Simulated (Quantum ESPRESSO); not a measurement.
# CaF2 (Fluorite): zone-centre phonons

Which modes does CaF2 (Fluorite) have at the zone centre?

Method: DFT LDA, scalar-relativistic, plane waves, PseudoDojo norm-conserving pseudopotentials, in Quantum ESPRESSO 7.5.

The experiments to compare with:

For CaF2, fluorite (Bridgman-grown crystal machined into a cylinder, 15 K), “Microwave characterisation of CaF2 at cryogenic temperatures using a dielectric resonator technique” (2012, arxiv:1209.0110) gives, by TE011 dielectric resonator: static dielectric constant (real relative permittivity at 29.25 GHz, 15 K) 6.483 ± 0.026 [Microwave value at 29.25 GHz; abstract gives 6.484 at 15 K; uncertainty dominated by …].

## (1) Starting point

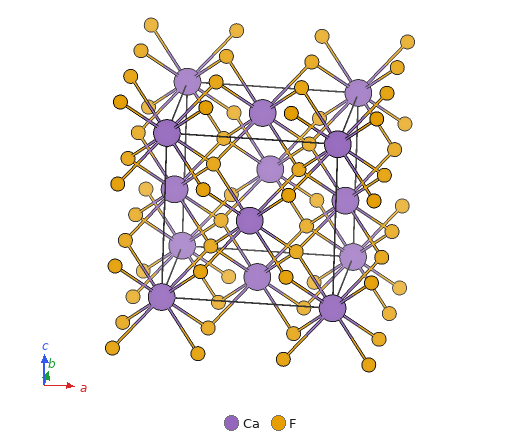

The starting structure, seen slightly off an axis (calcium purple, fluorine orange). This picture shows the conventional cell, with its axes. Some periodic images of atoms are drawn too.

## (2) A first look

Before anything dear is run, a loose run with smearing shows whether this is a metal and how far the cell is from rest.

File probe.in:

```
&control
   calculation = 'scf'
   prefix = 'x'
   outdir = './tmp'
   pseudo_dir = './pseudo'
   tprnfor = .true.
   tstress = .true.
   verbosity = 'high'
/
&system
   ibrav = 0
   nat = 3
   ntyp = 2
   ecutwfc = 92.0
   occupations = 'smearing'
   smearing = 'gaussian'
   degauss = 0.01
/
&electrons
   conv_thr = 1.0d-07
   mixing_beta = 0.7
   electron_maxstep = 100
/
ATOMIC_SPECIES
 Ca     40.0780  Ca.upf
 F      18.9984  F.upf
CELL_PARAMETERS angstrom
    -2.731000000    0.000000000    2.731000000
     0.000000000    2.731000000    2.731000000
    -2.731000000    2.731000000    0.000000000
ATOMIC_POSITIONS crystal
 Ca     0.000000000   0.000000000   0.000000000
 F      0.750000000   0.750000000   0.750000000
 F      0.250000000   0.250000000   0.250000000
K_POINTS automatic
 6 6 6 0 0 0
```

On the command line:

```sh
> OMP_NUM_THREADS=1 mpirun -n 4 pw.x -nk 4 -in probe.in > probe.out
```

Output:

```text
[banners, grids, parts of the stress and lines that vanish by symmetry left out]
Program PWSCF v.7.5
     Message from routine setup:
     using ibrav=0 with symmetry is DISCOURAGED, use correct ibrav instead
[...]
kinetic-energy cutoff     =      92.0000  Ry
     charge density cutoff     =     368.0000  Ry
     scf convergence threshold =      1.0E-07
[...]
Exchange-correlation= SLA  PW   NOGX NOGC
                           (   1   4   0   0   0   0   0)
[...]
48 Sym. Ops., with inversion, found
[...]
(     0          1          0      )
                  (     0          0          1      )
[...]
(  0.0000000  1.0000000  0.0000000 )
                  ( -0.0000000 -0.0000000  1.0000000 )
[...]
(     1          0         -1      )
                  (     0          0         -1      )
[...]
(     0          1         -1      )
                  (     0          1          0      )
[...]
( -1.0000000  0.0000000  0.0000000 )
                  (  0.0000000  1.0000000 -0.0000000 )
[...]
number of k points=    16  Gaussian smearing, width (Ry)=  0.0100
[...]
End of self-consistent calculation
[...]
the Fermi energy is     9.3546 ev
!    total energy              =    -176.20079355 Ry
[...]
convergence has been achieved in   8 iterations
[...]
atom    1 type  1   force =     0.00000000    0.00000000   -0.00000000
     atom    2 type  2   force =     0.00000000    0.00000000    0.00000000
     atom    3 type  2   force =    -0.00000000    0.00000000   -0.00000000
[...]
Total force =     0.000000     Total SCF correction =     0.000000
[...]
total   stress  (Ry/bohr**3)                   (kbar)     P=      -67.42
[...]
XML data file, charge density, pseudopotentials, collected wavefunctions

   JOB DONE.
```

The job ended after 5.5 s (4 MPI ranks of Arm Neoverse V1, shared host).

Read from the output:

| Quantity | Value |
| --- | --- |
| volume per atom | 13.58 Å³ |
| pressure | -6.742 GPa |
| gap on the k-mesh | 6.947 eV |

A gap of 6.9 eV opens on this mesh, so the crystal is taken as an insulator; the start stands at -6.7 GPa.

## (3) Relaxation

The relaxation runs at a cutoff a fifth above that of the response, since stress converges more slowly with the basis than frequencies do. Forces and stress are brought to rest with tight thresholds.

File relax.in:

```
&control
   calculation = 'vc-relax'
   prefix = 'x'
   outdir = './tmp'
   pseudo_dir = './pseudo'
   tprnfor = .true.
   tstress = .true.
   forc_conv_thr = 2.0d-05
   etot_conv_thr = 1.0d-07
   nstep = 40
/
&system
   ibrav = 0
   nat = 3
   ntyp = 2
   ecutwfc = 110
   occupations = 'fixed'
   nbnd = 14
/
&electrons
   conv_thr = 1.0d-11
   mixing_beta = 0.7
   electron_maxstep = 100
/
&ions
/
&cell
   press_conv_thr = 0.2
/
ATOMIC_SPECIES
 Ca     40.0780  Ca.upf
 F      18.9984  F.upf
CELL_PARAMETERS angstrom
    -2.731000000    0.000000000    2.731000000
     0.000000000    2.731000000    2.731000000
    -2.731000000    2.731000000    0.000000000
ATOMIC_POSITIONS crystal
 Ca     0.000000000   0.000000000   0.000000000
 F      0.750000000   0.750000000   0.750000000
 F      0.250000000   0.250000000   0.250000000
K_POINTS automatic
 8 8 8 0 0 0
```

On the command line:

```sh
> OMP_NUM_THREADS=1 mpirun -n 4 pw.x -nk 4 -in relax.in > relax.out
```

Output:

```text
[banners, grids, parts of the stress and lines that vanish by symmetry left out]
[banner, memory and clock lines left out]
Program PWSCF v.7.5

[...]
kinetic-energy cutoff     =     110.0000  Ry
     charge density cutoff     =     440.0000  Ry
     scf convergence threshold =      1.0E-11
[...]
energy convergence thresh.=      1.0E-07
     force convergence thresh. =      2.0E-05
     press convergence thresh. =      2.0E-01
     Exchange-correlation= SLA  PW   NOGX NOGC
                           (   1   4   0   0   0   0   0)
[...]
48 Sym. Ops., with inversion, found
[...]
number of k points=    29
[...]
End of self-consistent calculation
[...]
highest occupied, lowest unoccupied level (ev):     2.9672    9.9147
!    total energy              =    -176.20083701 Ry
[...]
convergence has been achieved in  11 iterations
[...]
atom    1 type  1   force =     0.00000000    0.00000000    0.00000000
     atom    2 type  2   force =    -0.00000000   -0.00000000    0.00000000
     atom    3 type  2   force =     0.00000000   -0.00000000    0.00000000
     Total force =     0.000000     Total SCF correction =     0.000000
[...]
total   stress  (Ry/bohr**3)                   (kbar)     P=      -66.95
[...]
number of bfgs steps    =   0
[...]
CELL_PARAMETERS (angstrom)
[...]
ATOMIC_POSITIONS (crystal)
Ca               0.0000000000        0.0000000000        0.0000000000
F                0.7500000000        0.7500000000        0.7500000000
F                0.2500000000        0.2500000000        0.2500000000
[...]
New effective cutoffs (rho, wfc):  450.04  112.53
[...]
End of self-consistent calculation
[...]
highest occupied, lowest unoccupied level (ev):     3.3072   10.4598
!    total energy              =    -176.20426442 Ry
[...]
convergence has been achieved in   7 iterations
[...]
atom    1 type  1   force =     0.00000000    0.00000000   -0.00000000
     atom    2 type  2   force =     0.00000000    0.00000000    0.00000000
     atom    3 type  2   force =     0.00000000    0.00000000    0.00000000
     Total force =     0.000000     Total SCF correction =     0.000000
[...]
total   stress  (Ry/bohr**3)                   (kbar)     P=      -40.85
[...]
number of bfgs steps    =   1
[...]
CELL_PARAMETERS (angstrom)
[...]
ATOMIC_POSITIONS (crystal)
Ca              -0.0000000000        0.0000000000        0.0000000000
[...]
New effective cutoffs (rho, wfc):  465.74  116.46
[...]
End of self-consistent calculation
[...]
highest occupied, lowest unoccupied level (ev):     3.8427   11.3136
!    total energy              =    -176.20589217 Ry
[...]
convergence has been achieved in   8 iterations
[...]
atom    1 type  1   force =    -0.00000000   -0.00000000   -0.00000000
     atom    2 type  2   force =     0.00000000    0.00000000   -0.00000000
     atom    3 type  2   force =    -0.00000000   -0.00000000    0.00000000
     Total force =     0.000000     Total SCF correction =     0.000000
[...]
total   stress  (Ry/bohr**3)                   (kbar)     P=        7.22
[...]
number of bfgs steps    =   2
[...]
CELL_PARAMETERS (angstrom)
[...]
ATOMIC_POSITIONS (crystal)
[...]
New effective cutoffs (rho, wfc):  463.40  115.87
[...]
End of self-consistent calculation
[...]
highest occupied, lowest unoccupied level (ev):     3.7620   11.1853
!    total energy              =    -176.20593506 Ry
[...]
convergence has been achieved in   8 iterations
[...]
atom    1 type  1   force =    -0.00000000   -0.00000000   -0.00000000
     atom    2 type  2   force =    -0.00000000   -0.00000000   -0.00000000
     atom    3 type  2   force =    -0.00000000    0.00000000    0.00000000
     Total force =     0.000000     Total SCF correction =     0.000000
[...]
total   stress  (Ry/bohr**3)                   (kbar)     P=       -0.58
[...]
number of bfgs steps    =   3
[...]
CELL_PARAMETERS (angstrom)
[...]
ATOMIC_POSITIONS (crystal)
[...]
New effective cutoffs (rho, wfc):  463.57  115.92
[...]
End of self-consistent calculation
[...]
highest occupied, lowest unoccupied level (ev):     3.7680   11.1949
!    total energy              =    -176.20593534 Ry
[...]
convergence has been achieved in   5 iterations
[...]
atom    1 type  1   force =    -0.00000000   -0.00000000   -0.00000000
     atom    2 type  2   force =    -0.00000000   -0.00000000    0.00000000
     atom    3 type  2   force =     0.00000000    0.00000000    0.00000000
     Total force =     0.000000     Total SCF correction =     0.000000
[...]
total   stress  (Ry/bohr**3)                   (kbar)     P=       -0.01
[...]
number of bfgs steps    =   4
[...]
small trust_radius: resetting bfgs history
[...]
CELL_PARAMETERS (angstrom)
[...]
ATOMIC_POSITIONS (crystal)
[...]
New effective cutoffs (rho, wfc):  463.57  115.92
[...]
End of self-consistent calculation
[...]
highest occupied, lowest unoccupied level (ev):     3.7680   11.1949
!    total energy              =    -176.20593534 Ry
[...]
convergence has been achieved in   2 iterations
[...]
atom    1 type  1   force =     0.00000000    0.00000000    0.00000000
     atom    2 type  2   force =    -0.00000000   -0.00000000    0.00000000
     atom    3 type  2   force =     0.00000000    0.00000000   -0.00000000
     Total force =     0.000000     Total SCF correction =     0.000000
[...]
total   stress  (Ry/bohr**3)                   (kbar)     P=       -0.00
[...]
bfgs converged in   6 scf cycles and   5 bfgs steps
[...]
End of BFGS Geometry Optimization
     Final enthalpy           =    -176.2059353420 Ry
     File ./tmp/x.bfgs deleted, as requested
[...]
CELL_PARAMETERS (angstrom)
[...]
ATOMIC_POSITIONS (crystal)
[...]
F                0.7500000000        0.7500000000        0.7500000000
F                0.2500000000        0.2500000000        0.2500000000
[...]
Final scf calculation at the relaxed structure.
[...]
kinetic-energy cutoff     =     110.0000  Ry
     charge density cutoff     =     440.0000  Ry
     scf convergence threshold =      1.0E-13
[...]
press convergence thresh. =      2.0E-01
     Exchange-correlation= SLA  PW   NOGX NOGC
                           (   1   4   0   0   0   0   0)
[...]
48 Sym. Ops., with inversion, found
[...]
number of k points=    29
[...]
c_bands:  1 eigenvalues not converged
     c_bands:  1 eigenvalues not converged
     c_bands:  1 eigenvalues not converged
     c_bands:  1 eigenvalues not converged
     c_bands:  1 eigenvalues not converged
     c_bands:  2 eigenvalues not converged
[...]
End of self-consistent calculation
[...]
highest occupied, lowest unoccupied level (ev):     3.7680   11.1949
!    total energy              =    -176.20593333 Ry
[...]
convergence has been achieved in  13 iterations
[...]
atom    1 type  1   force =     0.00000000    0.00000000    0.00000000
     atom    2 type  2   force =    -0.00000000    0.00000000   -0.00000000
     atom    3 type  2   force =    -0.00000000   -0.00000000    0.00000000
     Total force =     0.000000     Total SCF correction =     0.000000
[...]
total   stress  (Ry/bohr**3)                   (kbar)     P=        0.01
[...]
XML data file, charge density, pseudopotentials, collected wavefunctions
```

It took 80 s on 4 MPI ranks.

The steps of the relaxation:

| step | energy less that of the first step (eV) | largest force (eV/Å) | pressure (GPa) | volume (Å³) |
| --- | --- | --- | --- | --- |
| 1 | 0.0000 | 0.0000 | -6.70 | 40.74 |
| 2 | -0.0466 | 0.0000 | -4.08 | 39.36 |
| 3 | -0.0688 | 0.0000 | 0.72 | 37.39 |
| 4 | -0.0694 | 0.0000 | -0.06 | 37.67 |
| 5 | -0.0694 | 0.0000 | 0.00 | 37.65 |
| 6 | -0.0694 | 0.0000 | 0.00 | 37.65 |
| 7 | -0.0693 | 0.0000 | 0.00 | 37.65 |

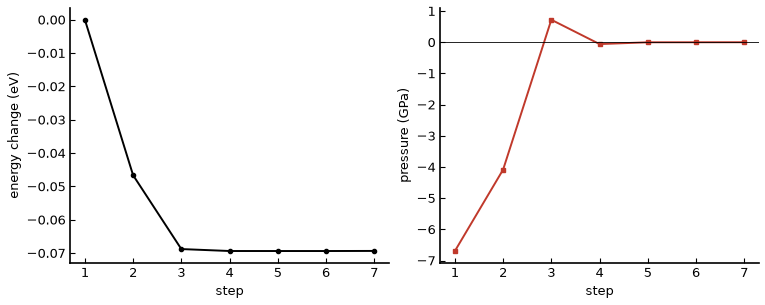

Energy and pressure along the relaxation.

| conventional cell, symmetrised | before | after | change |
| --- | --- | --- | --- |
| a (Å) | 5.462 | 5.320 | -2.6 % |
| b (Å) | 5.462 | 5.320 | -2.6 % |
| c (Å) | 5.462 | 5.320 | -2.6 % |
| volume (Å³/atom) | 13.58 | 12.55 | -7.6 % |

Final coordinates:

```
CELL_PARAMETERS angstrom
-2.66021 0.00000 2.66021
0.00000 2.66021 2.66021
-2.66021 2.66021 0.00000
ATOMIC_POSITIONS crystal
Ca 0.00000 0.00000 0.00000
F 0.75000 0.75000 0.75000
F 0.25000 0.25000 0.25000
```

The last row of the table of steps is pw.x's closing run on a basis chosen anew for the final cell, so its energy can jump.

Read from the output:

```yaml
volume_per_atom: 12.55 Å³
pressure: 0.001 GPa
gap_on_the_k_mesh: 7.427 eV
```

The volume changes by -7.6 % from the cell with which this run began.

## (4) Self-consistent run for the response

The response is built on this ground state, so it is converged far tighter than an energy would need. With a gap, occupations are fixed, which also allows the response to an electric field.

File scf.in:

```
&control
   calculation = 'scf'
   prefix = 'x'
   outdir = './tmp'
   pseudo_dir = './pseudo'
   tprnfor = .true.
   tstress = .true.
/
&system
   ibrav = 0
   nat = 3
   ntyp = 2
   ecutwfc = 92.0
   occupations = 'fixed'
   nbnd = 14
/
&electrons
   conv_thr = 1.0d-12
   mixing_beta = 0.7
   electron_maxstep = 100
/
ATOMIC_SPECIES
 Ca     40.0780  Ca.upf
 F      18.9984  F.upf
CELL_PARAMETERS angstrom
    -2.660214819    0.000000000    2.660214819
     0.000000000    2.660214819    2.660214819
    -2.660214819    2.660214819    0.000000000
ATOMIC_POSITIONS crystal
 Ca     0.000000000   0.000000000   0.000000000
 F      0.750000000   0.750000000   0.750000000
 F      0.250000000   0.250000000   0.250000000
K_POINTS automatic
 8 8 8 0 0 0
```

On the command line:

```sh
> OMP_NUM_THREADS=1 mpirun -n 4 pw.x -nk 4 -in scf.in > scf.out
```

Output:

```text
[banners, grids, parts of the stress and lines that vanish by symmetry left out]
[banner, memory and clock lines left out]
Program PWSCF v.7.5

[...]
kinetic-energy cutoff     =      92.0000  Ry
     charge density cutoff     =     368.0000  Ry
     scf convergence threshold =      1.0E-12
[...]
Exchange-correlation= SLA  PW   NOGX NOGC
                           (   1   4   0   0   0   0   0)
[...]
48 Sym. Ops., with inversion, found
[...]
number of k points=    29
[...]
End of self-consistent calculation
[...]
highest occupied, lowest unoccupied level (ev):     3.7680   11.1949
!    total energy              =    -176.20588966 Ry
[...]
convergence has been achieved in  14 iterations
[...]
atom    1 type  1   force =    -0.00000000   -0.00000000    0.00000000
     atom    2 type  2   force =    -0.00000000    0.00000000   -0.00000000
     atom    3 type  2   force =     0.00000000   -0.00000000    0.00000000
     Total force =     0.000000     Total SCF correction =     0.000000
[...]
total   stress  (Ry/bohr**3)                   (kbar)     P=       -0.09
[...]
XML data file, charge density, pseudopotentials, collected wavefunctions
```

Run time: 14 s. Hardware: 4 MPI ranks.

This step gave:

```yaml
pressure: -0.009 GPa
```

The cell stands at -0.009 GPa, close enough for phonons.

[end of part 1 of 4]

[Host names and launcher messages were left out of these logs when they were recorded.]

[Logs are printed without paths, hosts, clocks, repeated set-up lines and the standing remarks that a program may print on its own settings, such as how far it seeks lower states.]

[Hosts, paths, dates, database ids (printed as entryN), source tags and the programs' standing remarks are cut or masked in the printed files.]
